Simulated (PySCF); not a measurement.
# BH4O− (SMILES [BH3-]O): levels of theory compared

Wanted: a comparison of 6 runs (M06-2X/STO-6G, PBE/STO-6G, r2SCAN/STO-6G, wB97X-V/STO-6G, QCISD(T)/STO-6G, UCCSD(T)/STO-6G) of BH4O−. 

Program for the calculation: PySCF 2.14.0.

2 further runs of the same task are left out: 2 set aside as unsound or not needed.

## (1) Starting point

BH4O− has 6 atoms, charge -1, and is taken as a singlet. As SMILES, `[BH3-]O`. The B1–H5 distance was set to 1.496 Å, away from the relaxed value.

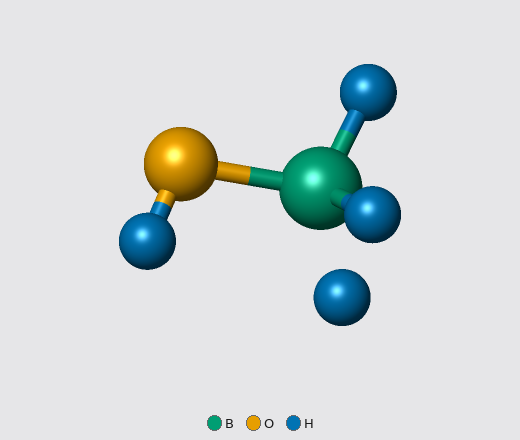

Viewed from a chosen angle; boron teal, oxygen amber, hydrogen blue.

## (2) A single-point energy at M06-2X/STO-6G (run 1)

Input file mol.xyz:

```xyz
6

B      0.068179     0.006064    -0.413498
O      0.129299     1.195934     0.506902
H      1.205589    -0.470766    -0.596818
H     -0.399451     0.374914    -1.476348
H     -0.789000    -1.072510     0.169030
H      0.499619     0.865074     1.325352
```

Input file input.py:

```python
from pyscf import gto, dft

system = gto.M(
    atom='mol.xyz',
    spin=0,
    charge=-1,
    verbose=3,
    basis='sto-6g',
    max_memory=1860,
)

ks = dft.RKS(system, xc='m06-2x')
ks.conv_tol = 1e-10
ks.grids.level = 5
ks.kernel()
if not ks.converged:
    ks = ks.newton().run(ks.mo_coeff, ks.mo_occ)

etot = ks.e_tot
print('E = %.10f Eh' % etot)
```

On the command line:

```bash
$ OMP_NUM_THREADS=1 python input.py
```

What it wrote:

```text
converged SCF energy = -101.925298059442
E = -101.9252980594 Eh
```

Run time: 5.4 s. Hardware: 1 thread of Intel Xeon Platinum 8259CL at 2.50GHz (Skylake/Cascade Lake), shared host; peak memory 0.18 GiB.

## (3) The energy at PBE/STO-6G (run 2)

Input file run.py:

```python
from pyscf import gto, dft

mol = gto.Mole()
mol.atom = [
    ('B', (0.068179, 0.006064, -0.413498)),
    ('O', (0.129299, 1.195934, 0.506902)),
    ('H', (1.205589, -0.470766, -0.596818)),
    ('H', (-0.399451, 0.374914, -1.476348)),
    ('H', (-0.789000, -1.072510, 0.169030)),
    ('H', (0.499619, 0.865074, 1.325352)),
]
mol.max_memory = 1860
mol.verbose = 4
mol.basis = 'sto-6g'
mol.charge = -1
mol.build()

calc0 = dft.RKS(mol, xc='pbe')
calc0.conv_tol = 1e-10
calc0.grids.level = 5
calc0.kernel()
if not calc0.converged:
    calc0 = calc0.newton().run(calc0.mo_coeff, calc0.mo_occ)

energy = calc0.e_tot
print(f'total energy: {energy:.8f} hartree')
```

On the command line:

```bash
$ OMP_NUM_THREADS=1 python run.py
```

What it wrote:

```text
PySCF version 2.14.0

[INPUT] num. atoms = 6
[INPUT] num. electrons = 18
[INPUT] charge = -1
[INPUT] spin (= nelec alpha-beta = 2S) = 0
[INPUT] symmetry False subgroup None
[INPUT] Mole.unit = angstrom
[INPUT] Symbol           X                Y                Z      unit          X                Y                Z       unit  Magmom
[INPUT]  1 B      0.068179000000   0.006064000000  -0.413498000000 AA    0.128839637447   0.011459299219  -0.781397973055 Bohr   0.0
[INPUT]  2 O      0.129299000000   1.195934000000   0.506902000000 AA    0.244339698180   2.259987723056   0.957905951994 Bohr   0.0
[INPUT]  3 H      1.205589000000  -0.470766000000  -0.596818000000 AA    2.278233028788  -0.889618808757  -1.127822566211 Bohr   0.0
[INPUT]  4 H     -0.399451000000   0.374914000000  -1.476348000000 AA   -0.754852990184   0.708484780265  -2.789893384549 Bohr   0.0
[INPUT]  5 H     -0.789000000000  -1.072510000000   0.169030000000 AA   -1.490993912282  -2.026750165857   0.319420406835 Bohr   0.0
[INPUT]  6 H      0.499619000000   0.865074000000   1.325352000000 AA    0.944143076629   1.634752937482   2.504552298645 Bohr   0.0

nuclear repulsion = 32.7052516766371
number of shells = 10
number of NR pGTOs = 84
number of NR cGTOs = 14
basis = sto-6g
ecp = {}

******** <class 'pyscf.dft.rks.RKS'> ********
method = RKS
initial guess = minao
damping factor = 0
level_shift factor = 0
DIIS = <class 'pyscf.scf.diis.CDIIS'>
diis_start_cycle = 1
diis_space = 8
diis_damp = 0
SCF conv_tol = 1e-10
SCF conv_tol_grad = None
SCF max_cycles = 50
direct_scf = True
direct_scf_tol = 1e-13
XC library pyscf.dft.libxc version 7.0.0
    S. Lehtola, C. Steigemann, M. J.T. Oliveira, and M. A.L. Marques.,  SoftwareX 7, 1–5 (2018)
XC functionals = pbe
    J. P. Perdew, K. Burke, and M. Ernzerhof.,  Phys. Rev. Lett. 77, 3865 (1996)
    J. P. Perdew, K. Burke, and M. Ernzerhof.,  Phys. Rev. Lett. 78, 1396 (1997)
    J. P. Perdew, K. Burke, and M. Ernzerhof.,  Phys. Rev. Lett. 77, 3865 (1996)
    J. P. Perdew, K. Burke, and M. Ernzerhof.,  Phys. Rev. Lett. 78, 1396 (1997)
radial grids:
    Treutler-Ahlrichs [JCP 102, 346 (1995); DOI:10.1063/1.469408] (M4) radial grids

becke partition: Becke, JCP 88, 2547 (1988); DOI:10.1063/1.454033
pruning grids: <function nwchem_prune>
grids dens level: 5
symmetrized grids: False
atomic radii adjust function: <function treutler_atomic_radii_adjust>
small_rho_cutoff = 0
Set gradient conv threshold to 1e-05
Initial guess from minao.
tot grids = 180296
init E= -101.789065734701
  HOMO = -0.252987948397271  LUMO = 0.182847521125642  gap/eV = 11.85969
cycle= 1 E= -101.734447258895  delta_E= 0.0546  |g|= 0.521  |ddm|= 2.58
  HOMO = 0.400869385596315  LUMO = 0.613403738983393  gap/eV = 5.78335
cycle= 2 E= -101.642889438142  delta_E= 0.0916  |g|= 0.773  |ddm|= 1.82
  HOMO = 0.233487599589255  LUMO = 0.588112885403883  gap/eV = 9.64985
cycle= 3 E= -101.830300181214  delta_E= -0.187  |g|= 0.056  |ddm|= 1.13
  HOMO = 0.23478695889438  LUMO = 0.58874887802606  gap/eV = 9.63179
cycle= 4 E= -101.831374185749  delta_E= -0.00107  |g|= 0.0239  |ddm|= 0.123
  HOMO = 0.235511951298683  LUMO = 0.590416921744334  gap/eV = 9.65746
cycle= 5 E= -101.831573156121  delta_E= -0.000199  |g|= 0.00437  |ddm|= 0.0386
  HOMO = 0.235094565551358  LUMO = 0.589770379690393  gap/eV = 9.65122
cycle= 6 E= -101.83158364141  delta_E= -1.05e-05  |g|= 0.000388  |ddm|= 0.00977
  HOMO = 0.235013654561539  LUMO = 0.589694185490412  gap/eV = 9.65135
cycle= 7 E= -101.831583712249  delta_E= -7.08e-08  |g|= 5.1e-05  |ddm|= 0.000825
  HOMO = 0.235011412789591  LUMO = 0.589698870695264  gap/eV = 9.65154
cycle= 8 E= -101.831583713465  delta_E= -1.22e-09  |g|= 5.15e-06  |ddm|= 0.00011
  HOMO = 0.235009805103106  LUMO = 0.589697759701035  gap/eV = 9.65155
cycle= 9 E= -101.831583713475  delta_E= -9.72e-12  |g|= 1.75e-07  |ddm|= 8.79e-06
  HOMO = 0.235009744178277  LUMO = 0.58969771953273  gap/eV = 9.65155
Extra cycle  E= -101.831583713475  delta_E= -5.68e-14  |g|= 1.46e-07  |ddm|= 5.46e-07
converged SCF energy = -101.831583713475
total energy: -101.83158371 hartree
```

Wall time 4.2 s (1 thread of Intel Xeon Platinum 8259CL at 2.50GHz (Skylake/Cascade Lake), shared host); peak memory 0.18 GiB.

Runs 3 to 5 aren't shown in full; the table further down has their settings and results.

## (4) The energy at UCCSD(T)/STO-6G (run 6)

Input file calc.py:

```python
from pyscf import gto, cc

molecule = gto.Mole()
molecule.atom = [
    ('B', (0.068179, 0.006064, -0.413498)),
    ('O', (0.129299, 1.195934, 0.506902)),
    ('H', (1.205589, -0.470766, -0.596818)),
    ('H', (-0.399451, 0.374914, -1.476348)),
    ('H', (-0.789000, -1.072510, 0.169030)),
    ('H', (0.499619, 0.865074, 1.325352)),
]
molecule.basis = 'sto-6g'
molecule.max_memory = 1860
molecule.verbose = 4
molecule.charge = -1
molecule.build()

mf = molecule.UHF()
mf.conv_tol = 1e-10
mf.kernel()
if not mf.converged:
    mf = mf.newton().run(mf.mo_coeff, mf.mo_occ)
for _ in range(3):
    mo, _, stable, _ = mf.stability(return_status=True)
    if stable:
        break
    mf.kernel(mf.make_rdm1(mo, mf.mo_occ))

mycc = cc.CCSD(mf, frozen=2)
mycc.kernel()
e_t = mycc.ccsd_t()
e_final = mycc.e_tot + e_t
print('E(%s) = %.9f' % ('CCSD(T)', e_final))
```

On the command line:

```bash
$ OMP_NUM_THREADS=1 python calc.py
```

What it wrote:

```text
PySCF version 2.14.0

[... 90 lines left out ...]
converged SCF energy = -101.356968671427  <S^2> = 3.2471803e-12  2S+1 = 1
[... 3 lines left out ...]
******** <class 'pyscf.cc.uccsd.UCCSD'> ********
CC2 = 0
CCSD nocc = (np.int64(7), np.int64(7)), nmo = (12, 12)
frozen orbitals 2
max_cycle = 50
direct = 0
conv_tol = 1e-07
conv_tol_normt = 1e-06
diis_space = 6
diis_start_cycle = 0
diis_start_energy_diff = 1e+09
Init t2, MP2 energy = -0.081465606461835
Init E_corr(UCCSD) = -0.0814656064620646
cycle = 1  E_corr(UCCSD) = -0.101178789208071  dE = -0.0197131827  norm(t1,t2) = 0.0597696
cycle = 2  E_corr(UCCSD) = -0.107949805182715  dE = -0.00677101597  norm(t1,t2) = 0.0219516
cycle = 3  E_corr(UCCSD) = -0.111723845712293  dE = -0.00377404053  norm(t1,t2) = 0.0091153
cycle = 4  E_corr(UCCSD) = -0.111849167414092  dE = -0.000125321702  norm(t1,t2) = 0.00155627
cycle = 5  E_corr(UCCSD) = -0.111828031589  dE = 2.11358251e-05  norm(t1,t2) = 0.000632397
cycle = 6  E_corr(UCCSD) = -0.111833324539042  dE = -5.29295004e-06  norm(t1,t2) = 0.000112846
cycle = 7  E_corr(UCCSD) = -0.111833583459198  dE = -2.58920156e-07  norm(t1,t2) = 3.04788e-05
cycle = 8  E_corr(UCCSD) = -0.111833446865946  dE = 1.36593252e-07  norm(t1,t2) = 8.65892e-06
cycle = 9  E_corr(UCCSD) = -0.111833399615119  dE = 4.72508272e-08  norm(t1,t2) = 3.02269e-06
cycle = 10  E_corr(UCCSD) = -0.111833405365181  dE = -5.75006251e-09  norm(t1,t2) = 5.66131e-07
UCCSD converged
E(UCCSD) = -101.4688020767925  E_corr = -0.1118334053651814
UCCSD(T) correction = -0.00110273544213121
E(CCSD(T)) = -101.469904812
```

Run time: 1.3 s. Hardware: 1 thread of Intel Xeon Platinum 8259CL at 2.50GHz (Skylake/Cascade Lake), shared host; peak memory 0.12 GiB.

## (5) Overview of the runs

```
run            level  nlc grid  integration grid  energy (Eh)  HOMO energy (eV)  LUMO energy (eV)  HOMO–LUMO gap (eV)  wall time
  1    M06-2X/STO-6G         –                 5  -101.925298              2.62             18.85               16.23      5.4 s
  2       PBE/STO-6G         –                 5  -101.831584              6.39             16.05                9.65      4.2 s
  3    r2SCAN/STO-6G         –                 5  -101.924038              5.86             16.56               10.70        6 s
  4   wB97X-V/STO-6G         1                 5  -101.942148              1.88             20.28               18.40       31 s
  5  QCISD(T)/STO-6G         –                 –  -101.470082             -0.36             23.03               23.39     0.99 s
  6  UCCSD(T)/STO-6G         –                 –  -101.469905             -0.36             23.03               23.39      1.3 s
```

## (6) Results

```
                                                    quantity          value
                                         run 6: total energy  -101.46990 Eh
                  run 6: HOMO energy (Hartree–Fock orbitals)       -0.36 eV
                  run 6: LUMO energy (Hartree–Fock orbitals)       23.03 eV
run 6: HOMO–LUMO gap (to an unbound level, set by the basis)       23.39 eV
          run 6: correlation energy (2 core orbitals frozen)     -112.9 mEh
                                       run 6: (T) correction      -1.10 mEh
                                        run 6: T1 diagnostic          0.008
```

Over runs 1, 2, 3, 4 the HOMO–LUMO gap runs from 9.65 eV (PBE/STO-6G) to 18.40 eV (wB97X-V/STO-6G). The empty levels of an anion lie above zero and hang on the basis. Totals of different functionals can't be ranked against each other. In runs 1, 2, 3, 4 the HOMO lies above zero, so the outermost electron may be held by the basis alone. In runs 1, 2, 3, 4, 5, 6 the basis is minimal, so the values are rough. All runs together took 49 s, the longest 31 s.
